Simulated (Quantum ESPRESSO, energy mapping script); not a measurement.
## MnPd: J from the energies of magnetic orders

How strongly do the moments of MnPd couple under PBE, QE, GBRV? The plan is to run several orders and fit a Heisenberg model.

Program: Quantum ESPRESSO 7.5. Level of theory: PBE; plane waves, collinear spin, no spin–orbit coupling. Results are calculated unless marked as measured.

**Measured values to reproduce.**

“Crystal and magnetic structure of antiferromagnetic Mn2PtPd” (2020, arxiv:2003.11569) quotes from earlier work for MnPd, L1_0 (CuAu-I type) (bulk crystal): ordering temperature (Neel temperature) 780 K [literature value quoted for comparison; sample details not given].

### Step 1. The structure

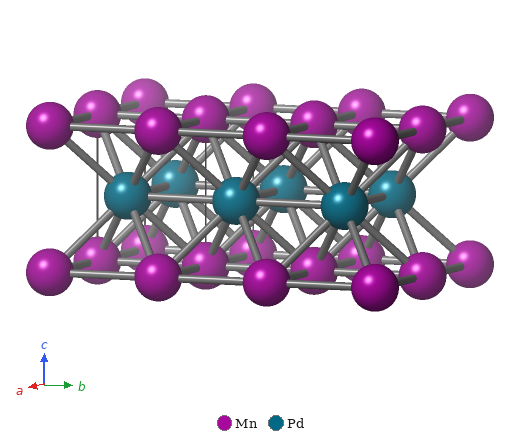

The cell as given, slightly off an axis (manganese purple, palladium blue). 2×3×1 cells are drawn. Some periodic images of atoms are drawn too.

A plain semilocal functional is the cheapest rung. It tends to spread open shells too far. These runs use Quantum ESPRESSO.

### Step 2. Run 1 (parallel; cell A, 4 atoms)

The parallel order is the zero of energy for this cell and mesh.

The potential files are GBRV's for PBE; pw.x takes the functional from them.

Contents of pw.in:

```
&control
  calculation = 'scf'
  prefix = 'pw'
  outdir = './tmp/'
  pseudo_dir = './pseudo/'
  verbosity = 'low'
/
&system
  ibrav = 0
  nat = 4
  ntyp = 2
  ecutwfc = 45
  ecutrho = 360
  nbnd = 52
  occupations = 'smearing'
  smearing = 'fd'
  degauss = 0.00734986
  nspin = 2
  starting_magnetization(1) = 0.2333
/
&electrons
  conv_thr = 1.0e-08
  electron_maxstep = 120
  mixing_beta = 0.3
  mixing_mode = 'plain'
/
ATOMIC_SPECIES
  Mn 54.9380 Mn.upf
  Pd 106.4200 Pd.upf
CELL_PARAMETERS angstrom
  2.87700000 2.87700000 0.00000000
  2.87700000 -2.87700000 0.00000000
  -2.87700000 0.00000000 -3.58500000
ATOMIC_POSITIONS crystal
  Mn 0.00000000 0.00000000 0.00000000
  Mn 0.50000000 0.50000000 0.00000000
  Pd 0.25000000 0.75000000 0.50000000
  Pd 0.75000000 0.25000000 0.50000000
K_POINTS automatic
  9 9 9 0 0 0
```

Started as:

```console
$ OMP_NUM_THREADS=1 mpirun -n 8 pw.x -nk 8 -in pw.in > pw.out
```

Log:

```text
Program PWSCF v.7.5 starts
[...]
unit-cell volume          =     400.4935 (a.u.)^3
     number of atoms/cell      =            4
[...]
number of electrons       =        62.00
     number of Kohn-Sham states=           52
     kinetic-energy cutoff     =      45.0000  Ry
     charge density cutoff     =     360.0000  Ry
     scf convergence threshold =      1.0E-08
[...]
Exchange-correlation=  SLA  PW   PBX  PBC
[...]
atomic species   magnetization
[...]
16 Sym. Ops., with inversion, found
[...]
number of k points=    75  Fermi-Dirac smearing, width (Ry)=  0.0073
[...]
iteration #  1     ecut=    45.00 Ry     beta= 0.30
[...]
total energy              =    -817.83915835 Ry
     estimated scf accuracy    <       8.13436969 Ry
     total magnetization       =     5.14 Bohr mag/cell
     absolute magnetization    =     5.46 Bohr mag/cell
     iteration #  2     ecut=    45.00 Ry     beta= 0.30
[...]
total energy              =    -818.83972332 Ry
     estimated scf accuracy    <       7.27045423 Ry
     total magnetization       =     5.20 Bohr mag/cell
     absolute magnetization    =     5.29 Bohr mag/cell
     iteration #  3     ecut=    45.00 Ry     beta= 0.30
[...]
total energy              =    -819.81118708 Ry
     estimated scf accuracy    <       0.29135318 Ry
     total magnetization       =     8.03 Bohr mag/cell
     absolute magnetization    =     8.08 Bohr mag/cell
     iteration #  4     ecut=    45.00 Ry     beta= 0.30
[...]
total energy              =    -819.85742898 Ry
     estimated scf accuracy    <       0.04274572 Ry
     total magnetization       =     8.29 Bohr mag/cell
     absolute magnetization    =     8.36 Bohr mag/cell
     iteration #  5     ecut=    45.00 Ry     beta= 0.30
[...]
total energy              =    -819.87238648 Ry
     estimated scf accuracy    <       0.01812465 Ry
     total magnetization       =     8.37 Bohr mag/cell
     absolute magnetization    =     8.47 Bohr mag/cell
     iteration #  6     ecut=    45.00 Ry     beta= 0.30
[...]
total energy              =    -819.87686007 Ry
     estimated scf accuracy    <       0.00145877 Ry
     total magnetization       =     8.66 Bohr mag/cell
     absolute magnetization    =     8.83 Bohr mag/cell
     iteration #  7     ecut=    45.00 Ry     beta= 0.30
[...]
total energy              =    -819.87709922 Ry
     estimated scf accuracy    <       0.00110385 Ry
     total magnetization       =     8.67 Bohr mag/cell
     absolute magnetization    =     8.84 Bohr mag/cell
     iteration #  8     ecut=    45.00 Ry     beta= 0.30
[...]
total energy              =    -819.87728494 Ry
     estimated scf accuracy    <       0.00074583 Ry
     total magnetization       =     8.67 Bohr mag/cell
     absolute magnetization    =     8.86 Bohr mag/cell
     iteration #  9     ecut=    45.00 Ry     beta= 0.30
[...]
total energy              =    -819.87733410 Ry
     estimated scf accuracy    <       0.00018694 Ry
     total magnetization       =     8.69 Bohr mag/cell
     absolute magnetization    =     8.89 Bohr mag/cell
     iteration # 10     ecut=    45.00 Ry     beta= 0.30
[...]
total energy              =    -819.87737199 Ry
     estimated scf accuracy    <       0.00004673 Ry
     total magnetization       =     8.70 Bohr mag/cell
     absolute magnetization    =     8.90 Bohr mag/cell
     iteration # 11     ecut=    45.00 Ry     beta= 0.30
[...]
total energy              =    -819.87737340 Ry
     estimated scf accuracy    <       0.00000769 Ry
     total magnetization       =     8.70 Bohr mag/cell
     absolute magnetization    =     8.91 Bohr mag/cell
     iteration # 12     ecut=    45.00 Ry     beta= 0.30
[...]
total energy              =    -819.87737460 Ry
     estimated scf accuracy    <       0.00000015 Ry
     total magnetization       =     8.70 Bohr mag/cell
     absolute magnetization    =     8.90 Bohr mag/cell
     iteration # 13     ecut=    45.00 Ry     beta= 0.30
[...]
Magnetic moment per site  (integrated on atomic sphere of radius R)
     atom   1 (R=0.275)  charge= 13.5431  magn=  3.8939
     atom   2 (R=0.275)  charge= 13.5431  magn=  3.8939
     atom   3 (R=0.275)  charge= 14.3955  magn=  0.3543
     atom   4 (R=0.275)  charge= 14.3955  magn=  0.3543
     End of self-consistent calculation
     Number of k-points >= 100: set verbosity='high' to print the bands.
     the Fermi energy is    16.8757 ev
!    total energy              =    -819.87737468 Ry
     estimated scf accuracy    <          2.5E-09 Ry
     smearing contrib. (-TS)   =      -0.00461074 Ry
     internal energy E=F+TS    =    -819.87276394 Ry
     The total energy is F=E-TS. E is the sum of the following terms:
     one-electron contribution =    -292.25379759 Ry
     hartree contribution      =     186.54537026 Ry
     xc contribution           =    -116.13956640 Ry
     ewald contribution        =    -598.02477022 Ry
     total magnetization       =     8.70 Bohr mag/cell
     absolute magnetization    =     8.91 Bohr mag/cell
     convergence has been achieved in  13 iterations
=------------------------------------------------------------------------------=
   JOB DONE.
=------------------------------------------------------------------------------=
```

Run time: 54 s. Hardware: 8 MPI ranks of Arm Neoverse V1, shared host; peak memory 1 GiB.

Spin moment in the sphere by atom:

```tsv
atom	spin moment in the sphere (μB)
Mn1	3.89
Mn2	3.89
Pd3	0.35
Pd4	0.35
```

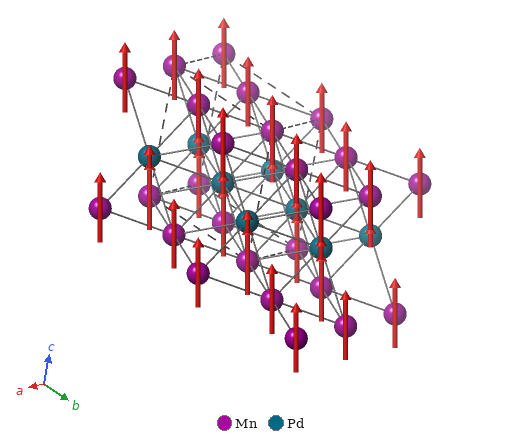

Spin moment in the sphere as arrows, the longest 3.89 μB. Up and down stand for the sign. Arrows give size and sign along the axis of quantisation, drawn up and down the page. Each arrow also spans its atom, so small moments look longer than they are. 2×2×1 cells are drawn. Some periodic images of atoms are drawn too.

The run ends ferromagnetic.

### Step 3. Order 2: compensated +−, cell A of 4 atoms

This order reverses 4 of the 4 neighbours at 2.88 Å, 2 of the 2 neighbours at 3.58 Å and 0 of the 4 neighbours at 4.07 Å, counted for an average magnetic atom.

pw.in, as its differences from that of step 2:

```diff
@@ -10,6 +10,6 @@
   nat = 4
-  ntyp = 2
+  ntyp = 3
   ecutwfc = 45
   ecutrho = 360
-  nbnd = 52
+  nbnd = 49
   occupations = 'smearing'
@@ -19,2 +19,3 @@
   starting_magnetization(1) = 0.2333
+  starting_magnetization(2) = -0.2333
 /
@@ -27,3 +28,4 @@
 ATOMIC_SPECIES
-  Mn 54.9380 Mn.upf
+  Mn1 54.9380 Mn.upf
+  Mn2 54.9380 Mn.upf
   Pd 106.4200 Pd.upf
@@ -34,4 +36,4 @@
 ATOMIC_POSITIONS crystal
-  Mn 0.00000000 0.00000000 0.00000000
-  Mn 0.50000000 0.50000000 0.00000000
+  Mn1 0.00000000 0.00000000 0.00000000
+  Mn2 0.50000000 0.50000000 0.00000000
   Pd 0.25000000 0.75000000 0.50000000
```

Log:

```text
[banner, memory and clock lines left out]
Program PWSCF v.7.5 starts
[...]
unit-cell volume          =     400.4935 (a.u.)^3
     number of atoms/cell      =            4
[...]
number of electrons       =        62.00
     number of Kohn-Sham states=           49
     kinetic-energy cutoff     =      45.0000  Ry
     charge density cutoff     =     360.0000  Ry
     scf convergence threshold =      1.0E-08
[...]
Exchange-correlation=  SLA  PW   PBX  PBC
[...]
atomic species   magnetization
[...]
16 Sym. Ops., with inversion, found
[...]
number of k points=    75  Fermi-Dirac smearing, width (Ry)=  0.0073
[...]
iteration #  1     ecut=    45.00 Ry     beta= 0.30
[...]
total energy              =    -818.08743360 Ry
     estimated scf accuracy    <       7.65708381 Ry
     total magnetization       =    -0.00 Bohr mag/cell
     absolute magnetization    =     5.64 Bohr mag/cell
     iteration #  2     ecut=    45.00 Ry     beta= 0.30
[...]
total energy              =    -818.99975977 Ry
     estimated scf accuracy    <       5.87366572 Ry
     total magnetization       =    -0.00 Bohr mag/cell
     absolute magnetization    =     5.59 Bohr mag/cell
     iteration #  3     ecut=    45.00 Ry     beta= 0.30
[...]
total energy              =    -819.82857292 Ry
     estimated scf accuracy    <       0.38208212 Ry
     total magnetization       =    -0.00 Bohr mag/cell
     absolute magnetization    =     7.26 Bohr mag/cell
[...]
total energy              =    -819.90295533 Ry
[...]
iteration # 12     ecut=    45.00 Ry     beta= 0.30
[...]
total energy              =    -819.90295906 Ry
     estimated scf accuracy    <       0.00000404 Ry
     total magnetization       =     0.00 Bohr mag/cell
     absolute magnetization    =     8.16 Bohr mag/cell
     iteration # 13     ecut=    45.00 Ry     beta= 0.30
[...]
Magnetic moment per site  (integrated on atomic sphere of radius R)
     atom   1 (R=0.275)  charge= 13.5378  magn=  3.8386
     atom   2 (R=0.275)  charge= 13.5378  magn= -3.8386
     atom   3 (R=0.275)  charge= 14.3956  magn=  0.0000
     atom   4 (R=0.275)  charge= 14.3956  magn=  0.0000
     End of self-consistent calculation
     Number of k-points >= 100: set verbosity='high' to print the bands.
     the Fermi energy is    16.8251 ev
!    total energy              =    -819.90295954 Ry
     estimated scf accuracy    <          4.8E-09 Ry
     smearing contrib. (-TS)   =      -0.00392678 Ry
     internal energy E=F+TS    =    -819.89903276 Ry
     The total energy is F=E-TS. E is the sum of the following terms:
     one-electron contribution =    -292.07965313 Ry
     hartree contribution      =     186.27935369 Ry
     xc contribution           =    -116.07396310 Ry
     ewald contribution        =    -598.02477022 Ry
     total magnetization       =    -0.00 Bohr mag/cell
     absolute magnetization    =     8.16 Bohr mag/cell
     convergence has been achieved in  13 iterations
```

The job ended after 50 s (8 MPI ranks; peak memory 1 GiB).

Spin moment in the sphere by atom:

```tsv
atom	spin moment in the sphere (μB)
Mn1	3.84
Mn2	-3.84
Pd3	0.00
Pd4	0.00
```

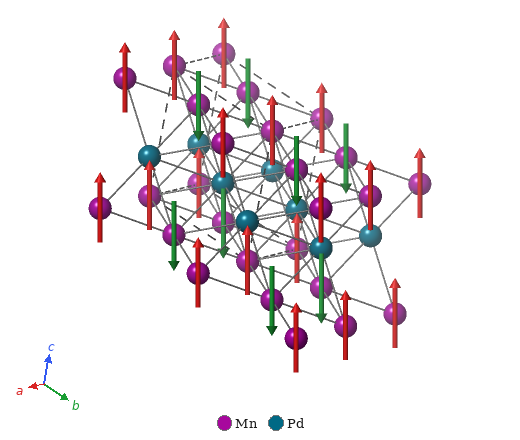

Spin moment in the sphere as arrows, the longest 3.84 μB. Up and down stand for the sign. Arrows give size and sign along the axis of quantisation, drawn up and down the page. The two directions have two colours. 2×2×1 cells are drawn. Some periodic images of atoms are drawn too.

The run ends antiferromagnetic, 176.38 meV a magnetic atom below the parallel order of its cell (energies taken at zero occupation width, not the printed F).

### Step 4. Run 3 (parallel; cell B, 4 atoms)

The parallel order again, as the reference for this cell.

This run holds the same structure in another cell (a 4.069 → 2.877 Å, b 4.069 → 2.877 Å, c 4.597 → 7.170 Å, α 116.3 → 90.0°, β 116.3 → 90.0°).

Contents of pw.in:

```
&control
  calculation = 'scf'
  prefix = 'pw'
  outdir = './tmp/'
  pseudo_dir = './pseudo/'
  verbosity = 'low'
/
&system
  ibrav = 0
  nat = 4
  ntyp = 2
  ecutwfc = 45
  ecutrho = 360
  nbnd = 52
  occupations = 'smearing'
  smearing = 'fd'
  degauss = 0.00734986
  nspin = 2
  starting_magnetization(1) = 0.2333
/
&electrons
  conv_thr = 1.0e-08
  electron_maxstep = 120
  mixing_beta = 0.3
  mixing_mode = 'plain'
/
ATOMIC_SPECIES
  Mn 54.9380 Mn.upf
  Pd 106.4200 Pd.upf
CELL_PARAMETERS angstrom
  2.87700000 0.00000000 0.00000000
  0.00000000 2.87700000 0.00000000
  0.00000000 0.00000000 7.17000000
ATOMIC_POSITIONS crystal
  Mn 0.00000000 0.00000000 0.00000000
  Mn 0.00000000 0.00000000 0.50000000
  Pd 0.50000000 0.50000000 0.25000000
  Pd 0.50000000 0.50000000 0.75000000
K_POINTS automatic
  11 11 5 0 0 0
```

Log:

```text
[banner, memory and clock lines left out]
Program PWSCF v.7.5 starts
[...]
unit-cell volume          =     400.4935 (a.u.)^3
     number of atoms/cell      =            4
[...]
number of electrons       =        62.00
     number of Kohn-Sham states=           52
     kinetic-energy cutoff     =      45.0000  Ry
     charge density cutoff     =     360.0000  Ry
[...]
internal energy E=F+TS    =    -819.87244826 Ry
     The total energy is F=E-TS. E is the sum of the following terms:
     one-electron contribution =    -292.25395452 Ry
     hartree contribution      =     186.54991233 Ry
     xc contribution           =    -116.14363586 Ry
     ewald contribution        =    -598.02477022 Ry
     total magnetization       =     8.74 Bohr mag/cell
     absolute magnetization    =     8.93 Bohr mag/cell
     convergence has been achieved in  13 iterations
[key lines of the parts left out:]
!    total energy              =    -819.87719267 Ry
the Fermi energy is    16.8653 ev
```

Run time: 36 s. Hardware: 8 MPI ranks; peak memory 0.94 GiB.

The run ends ferromagnetic. For each magnetic atom its energy differs from the parallel run of the first cell by 1.69 meV, an error that one common reference would have brought in.

### Step 5. Compensated +− start in cell B (4 atoms)

This order reverses 0 of the 4 neighbours at 2.88 Å, 2 of the 2 neighbours at 3.58 Å and 0 of the 4 neighbours at 4.07 Å, counted for an average magnetic atom.

pw.in, as its differences from that of step 4:

```diff
@@ -10,6 +10,6 @@
   nat = 4
-  ntyp = 2
+  ntyp = 3
   ecutwfc = 45
   ecutrho = 360
-  nbnd = 52
+  nbnd = 49
   occupations = 'smearing'
@@ -19,2 +19,3 @@
   starting_magnetization(1) = 0.2333
+  starting_magnetization(2) = -0.2333
 /
@@ -27,3 +28,4 @@
 ATOMIC_SPECIES
-  Mn 54.9380 Mn.upf
+  Mn1 54.9380 Mn.upf
+  Mn2 54.9380 Mn.upf
   Pd 106.4200 Pd.upf
@@ -34,4 +36,4 @@
 ATOMIC_POSITIONS crystal
-  Mn 0.00000000 0.00000000 0.00000000
-  Mn 0.00000000 0.00000000 0.50000000
+  Mn1 0.00000000 0.00000000 0.00000000
+  Mn2 0.00000000 0.00000000 0.50000000
   Pd 0.50000000 0.50000000 0.25000000
```

Log:

```text
[banner, memory and clock lines left out]
Program PWSCF v.7.5 starts
[...]
unit-cell volume          =     400.4935 (a.u.)^3
     number of atoms/cell      =            4
[...]
number of electrons       =        62.00
     number of Kohn-Sham states=           49
     kinetic-energy cutoff     =      45.0000  Ry
     charge density cutoff     =     360.0000  Ry
[...]
internal energy E=F+TS    =    -819.86881934 Ry
     The total energy is F=E-TS. E is the sum of the following terms:
     one-electron contribution =    -292.23027315 Ry
     hartree contribution      =     186.51833865 Ry
     xc contribution           =    -116.13211462 Ry
     ewald contribution        =    -598.02477022 Ry
     total magnetization       =    -0.00 Bohr mag/cell
     absolute magnetization    =     8.41 Bohr mag/cell
     convergence has been achieved in  14 iterations
[key lines of the parts left out:]
!    total energy              =    -819.87520904 Ry
the Fermi energy is    16.8919 ev
```

The job ended after 38 s (8 MPI ranks; peak memory 0.95 GiB).

The run ends antiferromagnetic, 19.09 meV a magnetic atom above the parallel order of its cell (energies taken at zero occupation width, not the printed F).

### Step 6. Run 5 (parallel; cell C, 4 atoms)

A new cell needs its own zero of energy.

This run holds the same structure in another cell (b 2.877 → 3.585 Å, c 7.170 → 5.754 Å).

Contents of pw.in:

```
&control
  calculation = 'scf'
  prefix = 'pw'
  outdir = './tmp/'
  pseudo_dir = './pseudo/'
  verbosity = 'low'
/
&system
  ibrav = 0
  nat = 4
  ntyp = 2
  ecutwfc = 45
  ecutrho = 360
  nbnd = 52
  occupations = 'smearing'
  smearing = 'fd'
  degauss = 0.00734986
  nspin = 2
  starting_magnetization(1) = 0.2333
/
&electrons
  conv_thr = 1.0e-08
  electron_maxstep = 120
  mixing_beta = 0.3
  mixing_mode = 'plain'
/
ATOMIC_SPECIES
  Mn 54.9380 Mn.upf
  Pd 106.4200 Pd.upf
CELL_PARAMETERS angstrom
  -2.87700000 0.00000000 0.00000000
  0.00000000 0.00000000 -3.58500000
  0.00000000 -5.75400000 0.00000000
ATOMIC_POSITIONS crystal
  Mn 0.00000000 0.00000000 0.50000000
  Mn 0.00000000 0.00000000 0.00000000
  Pd 0.50000000 0.50000000 0.25000000
  Pd 0.50000000 0.50000000 0.75000000
K_POINTS automatic
  11 9 6 0 0 0
```

Log:

```text
[banner, memory and clock lines left out]
Program PWSCF v.7.5 starts
[...]
unit-cell volume          =     400.4935 (a.u.)^3
     number of atoms/cell      =            4
[...]
number of electrons       =        62.00
     number of Kohn-Sham states=           52
     kinetic-energy cutoff     =      45.0000  Ry
     charge density cutoff     =     360.0000  Ry
[...]
internal energy E=F+TS    =    -819.87253345 Ry
     The total energy is F=E-TS. E is the sum of the following terms:
     one-electron contribution =    -292.25555483 Ry
     hartree contribution      =     186.54946362 Ry
     xc contribution           =    -116.14167202 Ry
     ewald contribution        =    -598.02477022 Ry
     total magnetization       =     8.72 Bohr mag/cell
     absolute magnetization    =     8.92 Bohr mag/cell
     convergence has been achieved in  13 iterations
[key lines of the parts left out:]
!    total energy              =    -819.87731257 Ry
the Fermi energy is    16.8688 ev
```

The job ended after 65 s (8 MPI ranks; peak memory 1.1 GiB).

The run ends ferromagnetic. For each magnetic atom its energy differs from the parallel run of the first cell by 1.00 meV, an error that one common reference would have brought in.

### Step 7. Run 6 (compensated +−; cell C, 4 atoms)

This order reverses 2 of the 4 neighbours at 2.88 Å, 0 of the 2 neighbours at 3.58 Å and 4 of the 4 neighbours at 4.07 Å, counted for an average magnetic atom.

pw.in, as its differences from that of step 6:

```diff
@@ -10,6 +10,6 @@
   nat = 4
-  ntyp = 2
+  ntyp = 3
   ecutwfc = 45
   ecutrho = 360
-  nbnd = 52
+  nbnd = 49
   occupations = 'smearing'
@@ -19,2 +19,3 @@
   starting_magnetization(1) = 0.2333
+  starting_magnetization(2) = -0.2333
 /
@@ -27,3 +28,4 @@
 ATOMIC_SPECIES
-  Mn 54.9380 Mn.upf
+  Mn1 54.9380 Mn.upf
+  Mn2 54.9380 Mn.upf
   Pd 106.4200 Pd.upf
@@ -34,4 +36,4 @@
 ATOMIC_POSITIONS crystal
-  Mn 0.00000000 0.00000000 0.50000000
-  Mn 0.00000000 0.00000000 0.00000000
+  Mn1 0.00000000 0.00000000 0.50000000
+  Mn2 0.00000000 0.00000000 0.00000000
   Pd 0.50000000 0.50000000 0.25000000
```

Log:

```text
[banner, memory and clock lines left out]
Program PWSCF v.7.5 starts
[...]
unit-cell volume          =     400.4935 (a.u.)^3
     number of atoms/cell      =            4
[...]
number of electrons       =        62.00
     number of Kohn-Sham states=           49
     kinetic-energy cutoff     =      45.0000  Ry
     charge density cutoff     =     360.0000  Ry
[...]
internal energy E=F+TS    =    -819.89153234 Ry
     The total energy is F=E-TS. E is the sum of the following terms:
     one-electron contribution =    -292.14392991 Ry
     hartree contribution      =     186.37149307 Ry
     xc contribution           =    -116.09432528 Ry
     ewald contribution        =    -598.02477022 Ry
     total magnetization       =    -0.00 Bohr mag/cell
     absolute magnetization    =     8.28 Bohr mag/cell
     convergence has been achieved in  13 iterations
[key lines of the parts left out:]
!    total energy              =    -819.89560823 Ry
the Fermi energy is    16.8172 ev
```

It took 62 s on 8 MPI ranks; peak memory 1.1 GiB.

The run ends antiferromagnetic, 126.86 meV a magnetic atom below the parallel order of its cell (energies taken at zero occupation width, not the printed F).

(Part 1 of 2 ends here.)

[Logs and program files are shortened in this print: banners, set-up blocks, solver, clock and traceback lines can be left out without a mark of their own.]

[Logs are printed without paths, hosts, clocks, repeated set-up lines and the standing remarks that a program may print on its own settings, such as how far it seeks lower states.]

[Hosts, paths, dates, database ids (printed as entryN), source tags and the programs' standing remarks are cut or masked in the printed files.]

[Where a cell is said to come from a database of computed structures, the database is the Materials Project.]
